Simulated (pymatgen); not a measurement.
# From powder lines to a crystal structure

A compound of indium and phosphorus in the ratio 1 : 1, with a density of 4.81 g/cm³, gives this powder pattern with X-rays of 0.4138 Å. What is its structure?

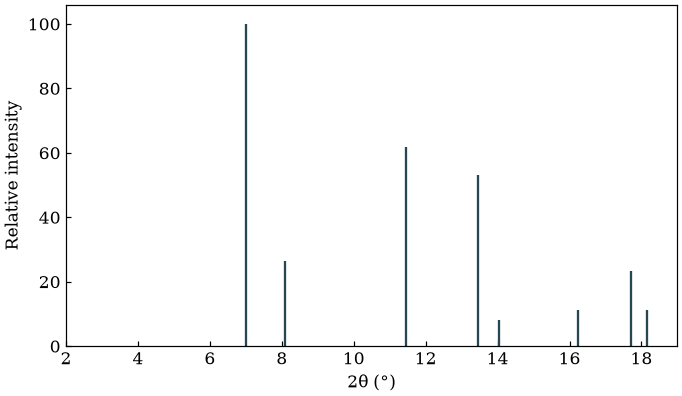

## Solution

1. With X-rays of 0.4138 Å the first seven lines stand at 2θ = 7.01°, 8.10°, 11.46°, 13.45°, 14.05°, 16.23° and 17.70°. Their sin² θ stand to each other as 3, 4, 8, 11, 12, 16 and 19, sums of three squares. Only lines with all indices odd or all even occur, so the lattice is face-centred cubic, with a = 5.860 Å.
2. A formula unit weighs 145.8 g/mol. With the density of 4.81 g/cm³ the cell holds ρa³N_A/M = 4.00 of them, so four.
3. Four indium atoms on a face-centred lattice leave two likely places for the four phosphorus atoms: halfway along the edges (rock salt) or at a quarter of the cell's diagonals (zinc blende). In rock salt the two kinds scatter in phase for (200) and in opposite phase for (111); in zinc blende it is (200) that they weaken. Counting electrons, (200) should have about 2.0 times the intensity of (111) in rock salt and 0.25 times in zinc blende. The pattern shows 0.26, so it is zinc blende.

InP has the zinc blende structure, space group F4̄3m, a = 5.861 Å. Each atom has four neighbours of the other kind at √3a/4 = 2.54 Å. (The pattern is a simulation.)

Cost of the run (pymatgen, X-ray powder pattern, InP): 1.5 s of wall time on 1 thread of Arm Neoverse V2, shared host.
